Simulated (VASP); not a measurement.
# Electron bands of Sb

Antimony (Sb) in the trigonal space group R3̄m, a = 4.325 Å and c = 11.193 Å. The bands below were taken from a PBEsol calculation by VASP (6 × 6 × 6 k-points). Zero is the Fermi level.

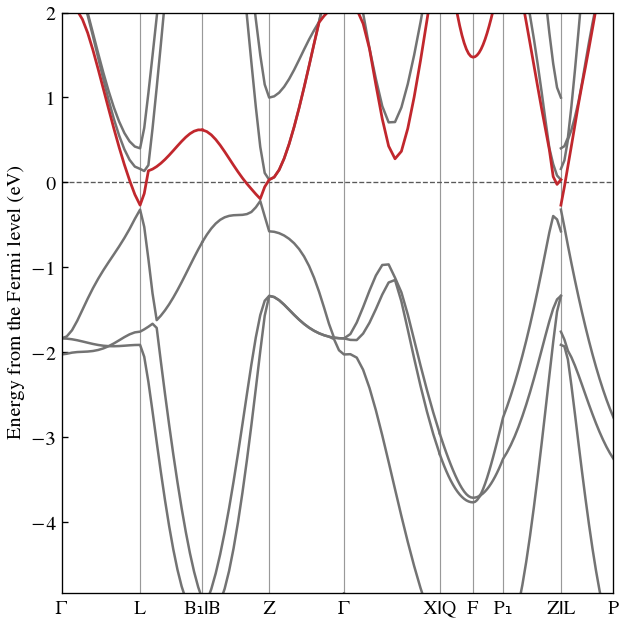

One band crosses the Fermi level on these lines, so there is no gap. It runs from −0.27 eV at L to 2.84 eV between Q and F (about 7 % of the way from Q). No spin–orbit coupling is included, which for Sb changes the bands noticeably.

Cost of the run (VASP, SCF and bands, PBEsol, Sb, 2 atoms, k-mesh 6×6×6, cutoff 400 eV): 16 s of wall time on 2 MPI ranks of Intel Xeon 6975P-C (Granite Rapids), shared host.
